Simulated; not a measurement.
Run report: CH$_{5}$FOSSi, single-point calculation

The run: single-point calculation of CH$_{5}$FOSSi, SMILES OC(F)([SiH3])S. Method and program: RHF-CCSD(T), frozen core/def2-TZVPP.

The geometry comes from this level: PBE0-D4/def2-TZVP.

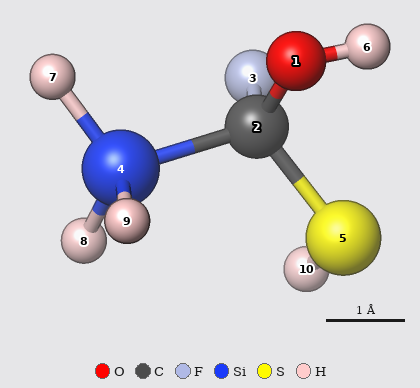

**Figure 1.** The structure as given in the input (ball-and-stick view, seen at a tilt; atoms are numbered from 1 in the order of the input). Bond lengths as drawn: C–F 1.39 Å, C–O 1.37 Å, C–S 1.84 Å, C–Si 1.92 Å, H–O 0.97 Å, H–S 1.34 Å and H–Si 1.48 Å.

### The input
```yaml
crystal:
  periodic: [false, false, false]
  atoms:
    - {symbol: O, position_ang: [-1.060425, 1.297342, 0.431911]}
    - {symbol: C, position_ang: [0.019483, 0.585524, -0.008423]}
    - {symbol: F, position_ang: [0.515323, 1.148369, -1.176864]}
    - {symbol: Si, position_ang: [-0.491711, -1.229278, -0.347752]}
    - {symbol: S, position_ang: [1.343292, 0.680155, 1.259435]}
    - {symbol: H, position_ang: [-0.770151, 2.181897, 0.694863]}
    - {symbol: H, position_ang: [-1.529551, -1.262292, -1.408463]}
    - {symbol: H, position_ang: [0.728533, -1.942856, -0.795694]}
    - {symbol: H, position_ang: [-1.006235, -1.807993, 0.914468]}
    - {symbol: H, position_ang: [2.334544, 0.298031, 0.439421]}
basis:
  gaussian: {orbitals: def2-TZVPP}
correlation: {method: ccsd_t}
```

Run on 4 threads of Arm Neoverse V2, 23 GiB of memory available, shared host.

Command:
```bash
dft run in.yaml --threads 4 --pin off --events-out ev --progress --plain --max-ram 10444MiB
```

### Log
```
Functional definition: HF
  name "HF"
  cite "Fock, Z. Phys. 61, 126 (1930) doi:10.1007/BF01340294"
  parent pbe
  exchange = exact_x
  correlation = 0
1482 factors; integrals over basis functions are off by at most 7.8e-4 eV
mean field evaluation 1: about -24530.9626 eV, gradient 3.8e1 eV
mean field evaluation 2: about -24531.2789 eV, gradient 3.9e1 eV
mean field evaluation 4: about -24534.8019 eV, gradient 4.1e0 eV
mean field evaluation 8: about -24534.8876 eV, gradient 3.0e-1 eV
mean field evaluation 16: about -24534.8881 eV, gradient 2.1e-6 eV
mean field -24534.88809239 eV, -901.6405070510 hartree, gradient 2.1e-6 eV, S^2 0.000000; 0 other end points of the search recorded, 0 dependent functions left out
13 core orbitals not correlated: weight in the atoms' cores, before any rotation towards them, 1.000 or more for the frozen orbitals, at most 0.000 for the correlated occupied ones
reference -24534.88809239 eV, -901.6405070510 hartree; 16, 16 occupied and 218, 218 virtual orbitals, 1482 factors
second order -26.11457023 eV of doubles, -0.00000000 eV of singles
cycle   1  -26.50052077 eV  change   -3.9e-1 eV  update   1.2e-1
cycle   2  -27.17264653 eV  change   -6.7e-1 eV  update   3.5e-2
cycle   3  -27.32374442 eV  change   -1.5e-1 eV  update   1.8e-2
cycle   4  -27.30852167 eV  change    1.5e-2 eV  update   4.2e-3
cycle   5  -27.30619510 eV  change    2.3e-3 eV  update   2.0e-3
cycle   6  -27.30706808 eV  change   -8.7e-4 eV  update   6.2e-4
cycle   7  -27.30670378 eV  change    3.6e-4 eV  update   2.5e-4
cycle   8  -27.30660177 eV  change    1.0e-4 eV  update   8.5e-5
cycle   9  -27.30665187 eV  change   -5.0e-5 eV  update   3.6e-5
cycle  10  -27.30665246 eV  change   -5.9e-7 eV  update   1.5e-5
```

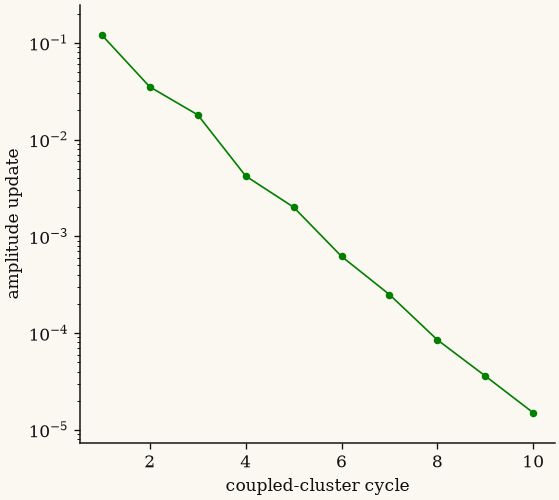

**Figure 2.** Convergence of the coupled-cluster equations: amplitude update against the coupled-cluster cycle. The residual falls at every step.

```
perturbative correction -1.05487518 eV, -0.0387659477 hartree
Total energy: -24563.24962003 eV, -902.6827739676 hartree
```

### Key numbers

- outcome: converged
- total energy: −24563.2496 eV
- mean-field energy: −24534.8881 eV
- CCSD correlation: −27.3067 eV
- (T) correction: −1.0549 eV
- T1 diagnostic: 0.013
- SCF solution under orbital rotations: stable
- wall time: 2 min (CPU time 8 min)
- peak memory: 5.1 GiB
